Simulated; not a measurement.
# SrSnP (P4/nmm): electron–phonon coupling and resistivity, part 2 of 3

Wanted: the electron–phonon coupling λ, α²F(ω) and the phonon-limited resistivity of SrSnP (P4/nmm), on meshes from cheap to dear.

DFT PBEsol, scalar-relativistic, plane waves, PAW; PAW set soft_1.

So far. Step 2 (Relaxation): The largest force is now 0.0017 eV/Å and the largest stress component 0.012 GPa. Step 3 (Relaxing tightly for phonons): The largest force is now 3.0e-4 eV/Å and the largest stress component 0.0020 GPa, small enough for phonons. The relaxed cell has a = 4.318, c = 8.896 Å (conventional setting).

### Step 4. Resistivity: q 2×2×1, k 4×4×2, scattering 8×8×8

The cheapest meshes give a first estimate and the cost of a run.

Contents of input.yaml:

```yaml
crystal:
  lattice:
    - [4.3181902047, 0.0, 0.0]
    - [0.0, 4.3181902047, 0.0]
    - [0.0, 0.0, 8.8963718587]
  atoms:
    - { symbol: Sr, position: [0.0, 0.5, 0.6674841424] }
    - { symbol: Sr, position: [0.5, 0.0, 0.3325158576] }
    - { symbol: Sn, position: [0.5, 0.0, 0.9481296188] }
    - { symbol: Sn, position: [0.0, 0.5, 0.0518703812] }
    - { symbol: P, position: [0.0, 0.5, 0.3283967128] }
    - { symbol: P, position: [0.5, 0.0, 0.6716032872] }
kpoints:
  mp_grid: { grid: [4, 4, 2] }
hamiltonian:
  xc: pbesol
  pseudopotentials: { kind: paw, paw: { folder: soft_1 }, xc_functional: pbe }
scf:
  occupations: { method: methfessel_paxton, width: 0.2 }
output:
  eigenvalues: true
phonons:
  method: dfpt
  qmesh: [2, 2, 1]
  temperatures: { t_max: 1000, t_step: 50 }
  qpath:
    path:
      - [[0.0, 0.0, 0.0], [0.0, 0.5, 0.0], [0.5, 0.5, 0.0], [0.0, 0.0, 0.0], [0.0, 0.0, 0.5], [0.0, 0.5, 0.5], [0.5, 0.5, 0.5], [0.0, 0.0, 0.5]]
      - [[0.0, 0.5, 0.0], [0.0, 0.5, 0.5]]
      - [[0.5, 0.5, 0.0], [0.5, 0.5, 0.5]]
    npoints: 10
  electrical_resistivity:
    mesh: [8, 8, 8]
    temperatures: [20.0, 50.0, 80.0, 100.0, 150.0, 200.0, 273.0, 300.0, 400.0, 500.0, 600.0, 800.0]
  superconductivity: { mesh: [8, 8, 8], eliashberg_equations: false }
  electron_occupations: "off"
```

Run with:

```console
$ dft run input.yaml --threads 8 --pin off --max-ram 20480MiB --backend cpu --events-out ev --progress --plain --runs-dir out
```

Numbers of over 12 decimals in the logs are rounded to 6 here.

The program printed:

```text
[...]
Crystal: 6 atoms, lattice volume = 165.889 Å³
Basis set: ecut = 420 eV, 3205 PW (Γ), exchange–correlation on 60×60×120 points (8 copies of the dense FFT grid, shifted against one another)
Bands: 35, of which v1, the nominal top of the filled ones, is band 29 counted from 1 (28 counted from 0)
Symmetry: 16 space group operations
k-points: 12 of 32
[...]
SCF iter   1: F=—  HF=-20375.201345 eV  |F-HF|=—  |Δ(HF+E_count)|=         —  Δρ=4.66e-2  dr2=3.73e1  ethr=3.10e-3  ⟨swp⟩=13.7  Hψ=6341  notcnv=0
automatic band count: the SCF goes on with 41 bands, as 35 were too few: they end inside the smearing window of the response
[...]
SCF iter   2: F=—  HF=-20371.812778 eV  |F-HF|=—  |Δ(HF+E_count)|=    3.39e0  S|Δr|=    0.00e0  Δρ=2.93e-2  dr2=1.68e1  ethr=3.10e-3  ⟨swp⟩=3.1  Hψ=1100  notcnv=0  defer=50
[...]
SCF iter  12: F=-20368.860941 eV  HF=-20368.860941 eV  |F-HF|=3.64e-12  |Δ(HF+E_count)|=  4.73e-11  S|Δr|=    0.00e0  Δρ=2.52e-8  dr2=1.57e-12  ethr=1.00e-12  ⟨swp⟩=19.1  Hψ=3704  notcnv=0
SCF 1 converged in 12 iterations: F = -20368.860941 eV  dr2 = 1.57e-12
[...]
phonons: the bands overlap, so this run is a metal and interpolates without the dipole-dipole term. If the crystal is really an insulator or semiconductor, its LO-TO splitting is missing
NSCF: frozen V_eff on 12 k-points
[...]
DFPT response loops at q = (0, 0, 0) (fractional): preconditioner auto → Kerker (q_TF=auto, 2.290 Å⁻¹) (partly filled bands, converged f_vac=0.000); β = 1.00, the filter's whole step (`scf.mixing.beta` (0.50) is not read by the response loops under this deck's `scf.mixing.preconditioner`; to damp them name `kerker` or `kerker_dos`, under which they read `scf.mixing.beta`, and type it under 1.00, their step now; both keys bind the ground state too); Broyden in place of MSR1
[...]
Bands: 41, of which v1, the nominal top of the filled ones, is band 29 counted from 1 (28 counted from 0)
SCF iter   1: F=—  HF=-20375.201345 eV  |F-HF|=—  |Δ(HF+E_count)|=         —  Δρ=4.66e-2  dr2=3.73e1  ethr=3.10e-3  ⟨swp⟩=13.7  Hψ=3626  notcnv=0
[...]
SCF iter  12: F=-20368.860941 eV  HF=-20368.860941 eV  |F-HF|=0.00e0  |Δ(HF+E_count)|=  4.73e-11  S|Δr|=    0.00e0  Δρ=2.51e-8  dr2=1.55e-12  ethr=1.00e-12  ⟨swp⟩=3.0  Hψ=1216  notcnv=0
SCF 2 converged in 12 iterations: F = -20368.860941 eV  dr2 = 1.55e-12
[...]
SCF converged after 12 iterations
Stability not checked: this state was not tested for a lower state beside it, because cold or Methfessel-Paxton smearing, or corrected tetrahedra, fill the levels in a way that the test cannot read (fill_not_monotonic; see scf.lower_state_search)
Free energy (F): -20368.860941 eV
[...]
Internal energy: -20368.859107 eV  (E = F + TS)
E sigma→0 (E₀):  -20368.860482 eV
Entropy (-TS):   -0.001834 eV (-0.306 meV/atom)
Fermi energy:    8.295349 eV
[...]
--- Band table (eV; the first three rows and the last of 12) ---
  k-point 0: bands = [... 25 lower, 6.6265, 7.7232, 7.7232, 8.2301, 8.2301, 9.2353, 10.2619, 10.8760, ... 8 higher]
  k-point 1: bands = [... 25 lower, 6.9225, 7.5020, 7.5020, 8.7595, 8.7595, 8.8259, 9.3524, 9.9789, ... 8 higher]
  k-point 2: bands = [... 25 lower, 6.6895, 6.7169, 7.1423, 8.2584, 8.6390, 10.4036, 10.9557, 11.0300, ... 8 higher]
  k-point 11: bands = [... 25 lower, 6.2493, 6.4175, 6.4175, 7.6386, 7.6386, 9.0265, 9.0265, 10.4326, ... 8 higher]
--- Phonons (Γ-DFPT): 6 representative perturbations + reference (Σ response iterations 25) ---
  ASR residual: 3.202e-5 → 0.000e0 eV/Å²; symmetrization residual: 1.758e-7 eV/Å²
  ASR residual per site (eV/Å²): 3.20e-5 3.20e-5 6.49e-6 6.49e-6 1.10e-5 1.10e-5
  Γ frequencies (cm⁻¹): 0.00 0.00 0.00 47.62 47.62 53.57 53.57 90.95 110.11 112.97 112.97 136.70 198.90 198.90 210.34 210.34 318.09 351.55
--- Phonons (arbitrary-q DFPT): 3 irreducible q on the 2×2×1 mesh ---
  q = [0.0000, 0.0000, 0.0000] (star 1, of the zone-centre solve; hermiticity 2.99e-8, symmetrization 1.40e-13): 0.00 0.00 0.00 47.62 47.62 53.57 53.57 90.95 110.11 112.97 112.97 136.70 198.90 198.90 210.34 210.34 318.09 351.55
  q = [0.0000, -0.5000, 0.0000] (star 2, 9 solved perturbations in 162 linear systems a pass and spin channel, the states on 18 of 32 k-point pairs; hermiticity 1.01e-7, symmetrization 8.83e-14): 64.18 64.18 66.45 66.45 72.95 72.95 109.91 109.91 113.75 113.75 143.90 143.90 192.64 192.64 220.24 220.24 323.52 323.52
[...]
sum rule: each row above includes the acoustic sum rule's correction from the zone centre's row sums; it moved no ω² by more than (0.32 cm⁻¹)²
  mesh force constants: q→R imaginary residual 4.63e-18; ASR residual 3.202e-5 → 0.000e0 eV/Å²; symmetrization residual 3.553e-15 eV/Å²
  interpolated dispersion: 93 rows × 18 modes
  density of states and harmonic sums: on the 14×14×7 q-mesh, interpolated from the force constants of a 2×2×1 supercell (no non-analytic term)
  largest difference from the sums on the solved wave vectors: F 1.83e-1 eV, S 2.47e-4 and C_V 6.44e-5 eV/K
  zero-point energy: 0.157426 eV/cell   skipped modes (ω ≤ 0): 3   left out of the sums: 1.21e-4 of the cell's modes: C_V's classical limit lies that fraction below 3 k_B per atom; for a crystal, a wire or a layer, F and S can be off by more, and a phonons.interpolated_qmesh denser along its periods is the remedy for the sampling
--- Electrical resistivity: potentials and phonons of a 2×2×1 supercell ---
  scattering by harmonic phonons alone, with no dipole-dipole term; scattering by other electrons, impurities, surfaces and spin disorder is left out, and so is spin–orbit coupling
  the resistivity is that of a variational response, whose dependence on the energy is improved iteratively
  at the Fermi level of each mesh (of a tensor a third of its trace):
           mesh   spin    states/(eV spin)  plasma energy (eV)         λ      λ_tr    ħω_log (meV)
          8×8×8                     0.9340              3.7726    0.5712    0.5486           7.181
          4×4×4                     0.7853              2.8824    0.6025    0.5678           6.645
  resistivity on the deck's mesh, µΩ·cm:
     T (K)       trace/3  mesh converged            xx            yy            zz    lowest order   relaxation time
     20.00     8.5362e-1              no     2.7048e-1     2.7048e-1      2.0199e0        1.3531e0         8.9931e-1
     50.00      7.4319e0              no      3.1863e0      3.1863e0      1.5923e1        8.2710e0          7.5543e0
     80.00      1.5311e1              no      6.9482e0      6.9482e0      3.2038e1        1.6157e1          1.5413e1
    100.00      2.0464e1              no      9.3835e0      9.3835e0      4.2626e1        2.1363e1          2.0554e1
    150.00      3.2862e1              no      1.5191e1      1.5191e1      6.8206e1        3.4007e1          3.2922e1
    200.00      4.4549e1              no      2.0661e1      2.0661e1      9.2326e1        4.6067e1          4.4572e1
    273.00      6.0615e1              no      2.8224e1      2.8224e1      1.2540e2        6.2821e1          6.0582e1
    300.00      6.6334e1              no      3.0930e1      3.0930e1      1.3714e2        6.8826e1          6.6280e1
    400.00      8.6833e1              no      4.0703e1      4.0703e1      1.7909e2        9.0437e1          8.6694e1
    500.00      1.0660e2              no      5.0238e1      5.0238e1      2.1933e2        1.1138e2          1.0636e2
    600.00      1.2590e2              no      5.9662e1      5.9662e1      2.5839e2        1.3191e2          1.2554e2
    800.00      1.6362e2              no      7.8434e1      7.8434e1      3.3399e2        1.7219e2          1.6290e2
  mean free path at 20 K (of a tensor a third of its trace): 1282 nm by what each carries, 691 by the Fermi surface alone
  Hall coefficient in a weak field at 20 K (a third of the trace): -7.147e-10 m³/C (how far it moves between the two finest meshes is not known); by each state's relaxation time: -7.785e-10 m³/C; by a constant relaxation time: -5.003e-10 m³/C
[...]
the resistivity times a path that all electrons share, by the Fermi surface of the deck's mesh alone (a third of the trace): 3.609e-15 Ω·m²
  not converged in the mesh (λ; λ_tr; the resistivity at 20 K by 20.15 %; the resistivity at 50 K by 55.82 %; the resistivity at 80 K by 67.28 %; the resistivity at 100 K by 70.73 %; the resistivity at 150 K by 77.37 %; the resistivity at 200 K by 83.08 %; the resistivity at 273 K by 89.79 %; the resistivity at 300 K by 91.32 %; the resistivity at 400 K by 94.96 %; the resistivity at 500 K by 95.95 %; the resistivity [...]
  vibrations of 4 cells: unjudged by the run; compare a larger repeat
  the changes of the potential over all sites missed a rigid shift's by 0.00 % (the site terms' by 0.14 %)
  between the force constants' wavevectors the phonons are obtained by Fourier interpolation alone: phonons.electron_occupations is off
--- Superconductivity: potentials and phonons of a 2×2×1 supercell ---
  pairing by harmonic phonons, in the closed forms alone; spin fluctuations are left out, and so is spin–orbit coupling
           mesh         λ    ħω_log (meV)  μ* declared at (meV)
          8×8×8    0.5712           7.181               11.800
          4×4×4    0.6025           6.645               10.919
  λ by the species' shares of the modes' patterns: Sr 0.1016, Sn 0.4198, P 0.0499
  transition temperature on the deck's mesh (K), isotropic and anisotropic, restricted to the Fermi surface (FSR) and over the full bandwidth (FBW), and the last with the density of states resolved in a narrower window:
        μ*   McMillan   Allen–Dynes      iso. FSR      iso. FBW    aniso. FSR    aniso. FBW  narrow window
      0.08      2.035         2.106             -             -             -             -              -
      0.10      1.634         1.685             -             -             -             -              -
      0.12      1.274         1.311             -             -             -             -              -
      0.13      1.111         1.141             -             -             -             -              -
      0.14      0.960         0.985             -             -             -             -              -
      0.16      0.692         0.708             -             -             -             -              -
      0.20      0.301         0.308             -             -             -             -              -
  not judged without the Eliashberg equations: between neighbouring meshes, the two finest first, λ moves by 5.47 %
  vibrations of 4 cells: unjudged by the run; compare a larger repeat
[...]
```

Elapsed: 83 s, on 8 threads of Arm Neoverse V1, shared host; peak memory 2.4 GiB; 9.4 min of CPU time.

Reading the cycles: dr2 is the Hartree energy of the density residual (eV), the measure of convergence; HF is the Harris–Foulkes estimate of the energy, which meets the free energy F at convergence.

This step gave:

- zero point energy: 0.1574 eV/cell
- share of imaginary modes in the plain interpolation between solved wavevectors: 0
- highest frequency, solved or plainly interpolated: 351.6 cm⁻¹
- Debye temperature (second moment): 306 K
- resistivity at 300 K: 66.33 μΩ cm, mean of the axes
- coupling constant λ: 0.5712
- density of states at the Fermi level: 0.934 states/eV a spin and cell
- log mean phonon energy ħω_log: 7.181 meV
- transport coupling constant λ_tr: 0.5571, 0.5571, 0.5316 (xx, yy, zz)
- Drude plasma energy: 4.395, 4.395, 2.014 eV (xx, yy, zz)
- resistivity times mean free path: 23.99, 23.99, 60.29 × 10⁻¹⁶ Ω m² (xx, yy, zz)
- second-moment phonon energy ħω₂: 11.8 meV

The Eliashberg function α²F has structure finer than the step of the table below, so its rows give means over 2 meV, whole bins alone (the curve runs from 0.17 to 43.4 meV). Peaks (meV: height): α²F 11.1: 0.256, 13.5: 0.448, 24.3: 0.178, 27.1: 0.104, 39.7: 0.271; α²F tr 11.1: 0.409, 13.5: 0.683, 24.3: 0.115, 39.7: 0.285.

Eliashberg function α²F against phonon energy; means over each step:

```csv
phonon energy (meV),α²F,α²F tr
2,0.0400,0.0161
4,0.103,0.0631
6,0.135,0.112
8,0.134,0.127
10,0.204,0.263
12,0.154,0.257
14,0.190,0.275
16,0.0611,0.0612
18,0.00578,0.00468
20,0,0
22,0,0
24,0.0627,0.0469
26,0.0733,0.0506
28,0.0261,0.0202
30,0,0
32,0,0
34,0,0
36,0,0
38,3.5e-4,3.7e-4
40,0.121,0.141
42,0.0205,0.0235
```

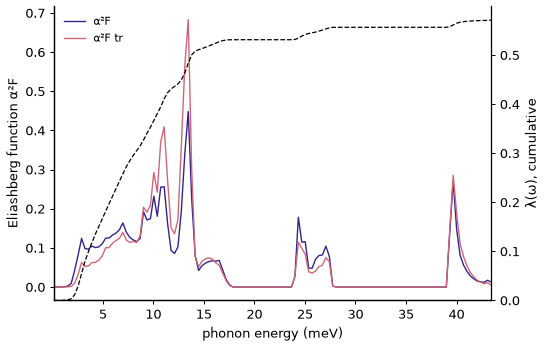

Eliashberg function α²F against phonon energy. The dashed line is the running λ.

By its own test the run is not converged in the mesh. λ = 0.571 and 66.3 μΩ cm at 300 K. The run's own test puts 91 % between its two finest meshes on the component of the resistivity at 300 K that moves most, so it is not converged.

### Step 5. Resistivity: q 2×2×1, k 6×6×3, scattering 8×8×8

The next rung changes the k mesh of the density and its response; the phonon self-energy between the q points, now taken in.

Changes to input.yaml since step 4:

```diff
@@ -13,3 +13,3 @@
 kpoints:
-  mp_grid: { grid: [4, 4, 2] }
+  mp_grid: { grid: [6, 6, 3] }
 hamiltonian:
@@ -34,3 +34,2 @@
     temperatures: [20.0, 50.0, 80.0, 100.0, 150.0, 200.0, 273.0, 300.0, 400.0, 500.0, 600.0, 800.0]
-  superconductivity: { mesh: [8, 8, 8], eliashberg_equations: false }
-  electron_occupations: "off"
+  superconductivity: { mesh: [8, 8, 8] }
```

The program printed:

```text
[...]
Crystal: 6 atoms, lattice volume = 165.889 Å³
Basis set: ecut = 420 eV, 3205 PW (Γ), exchange–correlation on 60×60×120 points (8 copies of the dense FFT grid, shifted against one another)
Bands: 35, of which v1, the nominal top of the filled ones, is band 29 counted from 1 (28 counted from 0)
Symmetry: 16 space group operations
k-points: 20 of 108
[...]
gaps at the Fermi level over the full bandwidth under μ* = 0.1, 0.306 K: 0.039 to 0.294 meV
[...]
not converged in the mesh (λ, the transition temperature): between neighbouring meshes, the two finest first, λ moves by 5.15 % and the anisotropic transition temperature over the full bandwidth at μ* = 0.13 by 46.90 %; converged means that the two finest part by at most 2.00 % and 5.00 %
  vibrations of 4 cells: unjudged by the run; compare a larger repeat
[...]
[key lines of the parts left out:]
SCF converged after 12 iterations
Free energy (F): -20368.860532 eV
Fermi energy:    8.132307 eV
```

The job ended after 8.3 min (8 threads; peak memory 5.1 GiB).

This step gave:

| Quantity | Value |
| --- | --- |
| zero point energy | 0.1577 eV/cell |
| highest frequency, solved or plainly interpolated | 344.6 cm⁻¹ |
| Debye temperature (second moment) | 307 K |
| resistivity at 300 K | 65.82 μΩ cm, mean of the axes |
| coupling constant λ | 0.4838 |
| density of states at the Fermi level | 0.8309 states/eV a spin and cell |
| log mean phonon energy ħω_log | 9.182 meV |
| transport coupling constant λ_tr | 0.5528, 0.5528, 0.4514 (xx, yy, zz) |
| Drude plasma energy | 4.416, 4.416, 1.997 eV (xx, yy, zz) |
| resistivity times mean free path | 24.24, 24.24, 60.4 × 10⁻¹⁶ Ω m² (xx, yy, zz) |
| second-moment phonon energy ħω₂ | 12.75 meV |

Resistivity, by row:

```csv
T (K),ρ_xx (μΩ cm),ρ_yy,ρ_zz,"ρ by Ziman's lowest order, mean","ρ by relaxation times, mean",within 2 % of the coarser mesh
20,0.2482,0.2482,1.265,0.8591,0.6162,no
50,3.44,3.44,13.58,7.662,6.908,no
80,7.49,7.49,28.86,15.71,14.68,no
100,10.14,10.14,39.09,21.03,19.84,no
150,16.45,16.45,63.84,33.85,32.24,no
200,22.36,22.36,87.14,46.01,43.89,no
273,30.5,30.5,119.2,62.92,59.92,no
300,33.41,33.41,130.6,68.99,65.63,no
400,43.89,43.89,171.6,90.92,86.18,no
500,54.14,54.14,211.3,112.2,106.1,no
600,64.27,64.27,249.9,133.2,125.6,no
800,84.45,84.45,325,174.4,163.8,no
```

The run reports squared frequencies that differ by up to 33 % between the solve mesh and the fine mesh. Some states were left unconverged by the eigensolver. By its own test the run is not converged in the mesh. λ = 0.484 and 65.8 μΩ cm at 300 K, against 0.571 and 66.3 in the run with q 2×2×1, k 4×4×2, scattering 8×8×8 (-15.3 % and -0.8 %). N(E_F) moves by -11.0 % and the coupling-weighted phonon energy by +8.1 %; λ goes as N/ω², which would give -23.8 % if the matrix elements stayed.

### Step 6. Coupling and resistivity: scattering mesh 12×12×8

The next rung changes the scattering mesh, which samples the Fermi surface.

Changes to input.yaml since step 5:

```diff
@@ -32,4 +32,4 @@
   electrical_resistivity:
-    mesh: [8, 8, 8]
+    mesh: [12, 12, 8]
     temperatures: [20.0, 50.0, 80.0, 100.0, 150.0, 200.0, 273.0, 300.0, 400.0, 500.0, 600.0, 800.0]
-  superconductivity: { mesh: [8, 8, 8] }
+  superconductivity: { mesh: [12, 12, 8] }
```

The program printed:

```text
[...]
Crystal: 6 atoms, lattice volume = 165.889 Å³
Basis set: ecut = 420 eV, 3205 PW (Γ), exchange–correlation on 60×60×120 points (8 copies of the dense FFT grid, shifted against one another)
Bands: 35, of which v1, the nominal top of the filled ones, is band 29 counted from 1 (28 counted from 0)
Symmetry: 16 space group operations
k-points: 20 of 108
[...]
0.13      0.787         0.803         0.694         0.697         0.875         0.879          0.883
      0.14      0.647         0.660         0.569         0.569         0.738         0.738          0.743
      0.16      0.416         0.423         0.367         0.362         0.512         0.506          0.512
      0.20      0.128         0.130         0.124         0.116         0.216         0.207          0.212
[...]
vibrations of 4 cells: unjudged by the run; compare a larger repeat
[...]
[key lines of the parts left out:]
SCF converged after 12 iterations
Free energy (F): -20368.860532 eV
Fermi energy:    8.132307 eV
```

Run time: 8.7 min. Hardware: 8 threads; peak memory 5.1 GiB; 66 min of CPU time.

This step gave:

```yaml
resistivity_at_300_k: 63.16 μΩ cm, mean of the axes
coupling_constant_lambda: 0.5008
density_of_states_at_the_fermi_level: 0.8678 states/eV a spin and cell
log_mean_phonon_energy_omega_log: 9.16 meV
transport_coupling_constant_lambda_tr: 0.5719, 0.5719, 0.4772 (xx, yy, zz)
drude_plasma_energy: 4.687, 4.687, 2.032 eV (xx, yy, zz)
resistivity_times_mean_free_path: 21.75, 21.75, 61.16 × 10⁻¹⁶ Ω m² (xx, yy, zz)
second_moment_phonon_energy_omega: 12.84 meV
```

(Part 2 of 3 ends here.)

[Logs are printed without paths, hosts, clocks, repeated set-up lines and the standing remarks that a program may print on its own settings, such as how far it seeks lower states.]

[Hosts, paths, dates, database ids (printed as entryN), source tags and the programs' standing remarks are cut or masked in the printed files.]
